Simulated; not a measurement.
Run report: BiSbPt2, single-point calculation

BiSbPt2 (P-6m2, 4 atoms in the cell), computed with DFT r2SCAN, scalar-relativistic, plane waves, PAW, no spin polarisation.

The structure derives from a Materials Project entry. It belongs to a series of runs on one base structure; here: states of the whole zone by energy, transport at constant relaxation time. Figures and captions count atoms from 1; the log counts them from 0 in places.

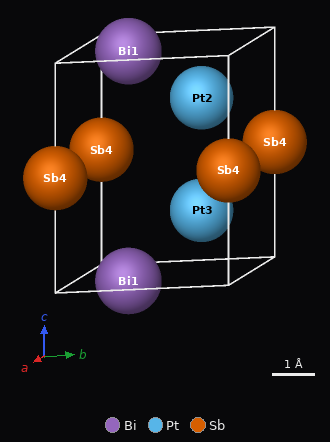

The input geometry (spheres-only view of the cell of the calculation, seen slightly off an axis; atoms are numbered from 1 in the order of the input). An atom can appear more than once, as a periodic image.

Results in brief:

| quantity | value |
| --- | --- |
| outcome | converged |
| space group (tolerance 0.01 Å) | P-6m2 (187) |
| electrons treated | 66 |
| free energy | −43985.1019 eV |
| Fermi energy | 15.626 eV |
| gap on the k-point mesh | none (metallic) |
| pressure | 0.00 GPa |
| largest force (length of the vector) | 0.042 eV/Å |
| hardware | 4 threads of Arm Neoverse V1, 24 GiB of memory available, shared host |
| wall time | 8.1 min (CPU time 32 min) |
| peak memory | 1.5 GiB |

Notes:

Spin–orbit coupling is left out, which matters for Bi and Pt.

Input file:
```yaml
crystal:
  lattice:
    - [4.2759215566, 0.0, 0.0]
    - [-2.1379607783, 3.7030566926, 0.0]
    - [0.0, 0.0, 5.5527037642]
  atoms:
    - { symbol: Bi, position: [0.6666666667, 0.3333333333, 0.0] }
    - { symbol: Pt, position: [0.3333333333, 0.6666666667, 0.74501822] }
    - { symbol: Pt, position: [0.3333333333, 0.6666666667, 0.25498178] }
    - { symbol: Sb, position: [0.0, 0.0, 0.5] }
basis:
  ecutwfc: 500
  ecutrho_ratio: 4
kpoints:
  mp_grid: { grid: [10, 10, 6] }
hamiltonian:
  xc: r2scan
scf:
  occupations: { method: gaussian, width: 0.05 }
output:
  forces: true
  stress: true
  eigenvalues: true
  states_by_energy: { minimum_broadening: 0.05 }
```

Command:
```bash
dft run input.yaml --threads 4 --pin off --max-ram 9216MiB --backend cpu --events-out ev --progress --plain --runs-dir out
```

The program's output:
```
Engine: dft, aarch64-unknown-linux-gnu
Pseudopotentials: kind: paw
Pseudopotential: Bi, paw, valence charge 15, recommended cutoff 500 eV (meta_gga), Bi.paw
Pseudopotential: Pt, paw, valence charge 18, recommended cutoff 500 eV (meta_gga), Pt.paw
Pseudopotential: Sb, paw, valence charge 15, recommended cutoff 500 eV (meta_gga), Sb.paw
Functional definition: r2SCAN
  parameter k0 = 0.174
  parameter k1 = 0.065
  parameter a1 = 4.9479
  exchange = r2scan_x(k0 = k0, k1 = k1, a1 = a1)
  correlation = r2scan_c
Crystal: 4 atoms, lattice volume = 87.921 Å³
Basis set: ecut = 500 eV, 2235 PW (Γ), exchange–correlation on 128×128×180 points (64 copies of the dense FFT grid, shifted against one another)
Bands: 40, of which v1, the nominal top of the filled ones, is band 33 counted from 1 (32 counted from 0)
Symmetry: 12 space group operations
Space group: P-6m2 (ITA 187), of the structure as read, at distance tolerance 4.4e-5 Å
k-points: 56 of 600 (time reversal used)
Non-local potential: Bi, projectors of the file, l = 0: 2, l = 1: 2, l = 2: 2, l = 3: 2
Non-local potential: Pt, projectors of the file, l = 0: 3, l = 1: 2, l = 2: 2, l = 3: 1
Non-local potential: Sb, projectors of the file, l = 0: 2, l = 1: 2, l = 2: 2, l = 3: 2
PAW form: soft (Blöchl's): semilocal exchange-correlation on the pseudo side does not see the compensation charge
PAW frozen core: Bi, regenerated for the run's functional (the file was generated under x = pbe(κ = 0.804, μ = 0.2195149727645171), c = pbe(β = 0.06672455060314922))
PAW frozen core: Pt, regenerated for the run's functional (the file was generated under x = pbe(κ = 0.804, μ = 0.2195149727645171), c = pbe(β = 0.06672455060314922))
PAW frozen core: Sb, regenerated for the run's functional (the file was generated under x = pbe(κ = 0.804, μ = 0.2195149727645171), c = pbe(β = 0.06672455060314922))
PAW one-centre angular grid: Bi, 590 points (default); XC on 160 Gauss nodes
PAW one-centre angular grid: Pt, 590 points (default); XC on 160 Gauss nodes
PAW one-centre angular grid: Sb, 590 points (default); XC on 160 Gauss nodes
Initial density: superposition of atomic densities (neutral atoms: chi_scale 0, normalization atom), corrected by the library's trained network
Initial wavefunctions: pseudopotential atomic-orbital guess
Functional: x = r2scan, c = r2scan; τ floored in thin density (d = 2e-4 eV/Å³)
SCF iter   1: F=—  HF=-43985.095872 eV  |F-HF|=—  |Δ(HF+E_count)|=         —  Δρ=9.61e-3  dr2=1.16e-1  dr2_τ=3.46e-2  ethr=1.77e-3  ⟨swp⟩=6.5  Hψ=9002  notcnv=0  defer=6
preconditioner: auto → LDOS  [metal: Δε(μ)=0.032 eV  Ē_g=13.654 eV  σ=0.050 eV  W_gap=0.33  n_scr=22 (ndim 8)  ℏωp=25.0 eV  f_vac=0.019  D(μ)=2.61/eV (n_scr^D=22)  β→1.0]
SCF iter   2: F=—  HF=-43985.105944 eV  |F-HF|=—  |Δ(HF+E_count)|=   1.01e-2  Δρ=5.08e-3  dr2=1.75e-2  dr2_τ=8.12e-3  ethr=1.75e-4  ⟨swp⟩=2.1  Hψ=3811  notcnv=0  defer=121
SCF iter   3: F=—  HF=-43985.102221 eV  |F-HF|=—  |Δ(HF+E_count)|=   3.72e-3  Δρ=1.26e-3  dr2=2.23e-3  dr2_τ=1.11e-4  ethr=2.66e-5  ⟨swp⟩=2.0  Hψ=4127  notcnv=0  defer=121
SCF iter   4: F=—  HF=-43985.101962 eV  |F-HF|=—  |Δ(HF+E_count)|=   2.59e-4  Δρ=3.70e-4  dr2=2.22e-4  dr2_τ=1.28e-5  ethr=3.38e-6  ⟨swp⟩=2.0  Hψ=2837  notcnv=0  defer=121
SCF iter   5: F=—  HF=-43985.101918 eV  |F-HF|=—  |Δ(HF+E_count)|=   4.45e-5  Δρ=7.97e-5  dr2=5.06e-6  dr2_τ=8.67e-7  ethr=3.36e-7  ⟨swp⟩=2.0  Hψ=2891  notcnv=0  defer=121
SCF iter   6: F=—  HF=-43985.101923 eV  |F-HF|=—  |Δ(HF+E_count)|=   5.07e-6  Δρ=1.71e-5  dr2=1.73e-7  dr2_τ=1.12e-8  ethr=7.67e-9  ⟨swp⟩=2.0  Hψ=2955  notcnv=0  defer=121
SCF iter   7: F=-43985.101923 eV  HF=-43985.101923 eV  |F-HF|=4.76e-9  |Δ(HF+E_count)|=   2.36e-7  Δρ=3.07e-6  dr2=6.08e-9  dr2_τ=2.14e-10  ethr=1.52e-10  ⟨swp⟩=10.2  Hψ=11036  notcnv=0
SCF 1 converged in 7 iterations: F = -43985.101923 eV  dr2 = 6.08e-9
  greatest PAW one-centre occupation: 1.000 electrons in one spin orbital (limit 2), on the Pt atom at site 2 (counted from 0), in its partial waves of l = 0
```

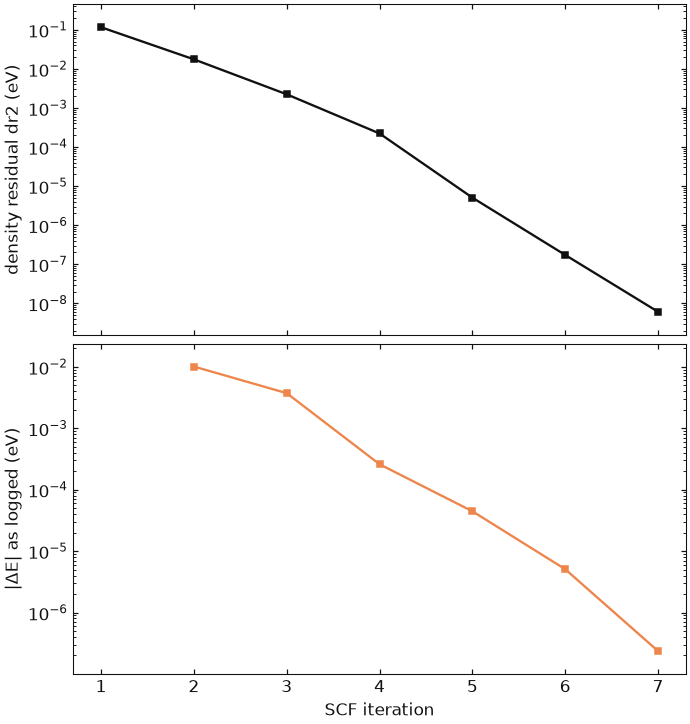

Convergence of the self-consistent field: density residual dr2 and size of the energy change against the SCF iteration. The residual falls at every step.

```
NSCF: frozen V_eff on 8 k-points
SCF converged after 7 iterations
Free energy (F): -43985.101923 eV
Harris-Foulkes:  -43985.101923 eV  (|F-HF|=4.76e-9)
Internal energy: -43985.099196 eV  (E = F + TS)
E sigma→0 (E₀):  -43985.100559 eV
Entropy (-TS):   -0.002727 eV (-0.682 meV/atom)
Fermi energy:    15.625838 eV
--- Per-component energies (eV) ---
  E_band       = -702.138292
  E_kinetic    = 1787.888208
  E_local      = -6905.890796  (includes V_loc(G=0)·N_el)
  E_nonlocal   = 1331.409372
  E_hartree    = 2681.931192
  E_xc         = -769.246003
  E_vxc        = -936.449237  (∫ρ·V_xc dr)
  E_paw        = -34254.409840  (= ΣΔE_a)
  E_vpaw       = -1404.428612  (= ΣTr[D̂ρ^β])
  E_aug_tail   = 0.000017  (compensation charges beyond the density's cutoff)
  E_vtau       = 61.471589  (kinetic-family band-sum trace: ∫τ·v_τ [+ j·A + Jᵃ·Aᵃ] dr)
  E_ewald      = -7857.699941
  E_core_change = 0.918595  (= ΣΔE_core)
  E_smearing   = -0.002727  (= −TS)
  E_closure    = -0.000000  (closes the sum)
  Σ components = -43985.101923   (vs F -43985.101923, Δ=0.00e0)
--- Forces (eV/Å), atoms counted from 1 ---
  atom   1  Bi    -0.00000000    -0.00000000    -0.00000000
  atom   2  Pt     0.00000000    -0.00000000    -0.04207432
  atom   3  Pt     0.00000000    -0.00000000     0.04207432
  atom   4  Sb     0.00000000    -0.00000000    -0.00000000
  max |Σ_I F_I| component: 4.22e-17 eV/Å
--- Stress (GPa, compression-positive) ---
        0.306806      -0.000000       0.000000
        0.000000       0.306806       0.000000
        0.000000       0.000000      -0.605203
  P = ⅓ Tr σ = 0.0028 GPa (0.028 kbar)
--- Band table (eV; the first three rows and the last of 56) ---
  k-point 0: bands = ["-84.9392", "-84.9259", "-38.7980", "-38.5653", "-38.5653", "-38.5383", "-38.5383", "-38.5211", "-14.6021", "-14.6021", "-14.5964", "-14.5964", "-14.5883", "-8.2215", "-8.2215", "-8.2180", "-8.2180", "-8.2087", "2.1800", "5.9348", "8.9583", "9.8998", "9.8998", "9.9908", "11.3921", "11.3921", "12.3181", "12.3181", "13.6192", "13.6192", "15.7327", "15.7327", "16.4914", "18.1849", "18.2900", "18.5869", "19.2431", "19.2431", "21.5275", "21.5275"]
  k-point 1: bands = ["-84.9384", "-84.9268", "-38.7806", "-38.5636", "-38.5636", "-38.5400", "-38.5400", "-38.5390", "-14.6021", "-14.6021", "-14.5964", "-14.5964", "-14.5883", "-8.2217", "-8.2217", "-8.2179", "-8.2179", "-8.2084", "2.3062", "5.4366", "9.5859", "10.0190", "10.0190", "10.2037", "11.4856", "11.4856", "12.1039", "12.1039", "13.2771", "13.2771", "15.7152", "16.2189", "16.2189", "16.9123", "18.9240", "19.1355", "19.1355", "19.5830", "21.5854", "21.5854"]
  k-point 2: bands = ["-84.9363", "-84.9289", "-38.7339", "-38.5867", "-38.5591", "-38.5591", "-38.5446", "-38.5446", "-14.6021", "-14.6021", "-14.5964", "-14.5964", "-14.5882", "-8.2219", "-8.2219", "-8.2179", "-8.2179", "-8.2080", "2.6481", "4.5834", "10.3641", "10.3641", "10.7303", "10.7808", "11.5558", "11.5558", "11.7559", "11.7559", "12.7174", "12.7174", "14.5173", "15.4186", "17.1429", "17.1429", "18.7784", "18.7784", "20.0033", "20.3921", "21.7519", "21.7519"]
  k-point 55: bands = ["-84.9344", "-84.9307", "-38.6894", "-38.6314", "-38.5561", "-38.5556", "-38.5501", "-38.5496", "-14.6000", "-14.5987", "-14.5979", "-14.5963", "-14.5854", "-8.2278", "-8.2229", "-8.2090", "-8.2043", "-8.1949", "3.9788", "5.4129", "9.6950", "9.8267", "10.1751", "10.3772", "11.2651", "11.4035", "12.0381", "12.2316", "12.2828", "12.4422", "13.3638", "13.3940", "14.0309", "14.1207", "19.8137", "20.0181", "21.0473", "21.3850", "22.2711", "22.7103"]
```
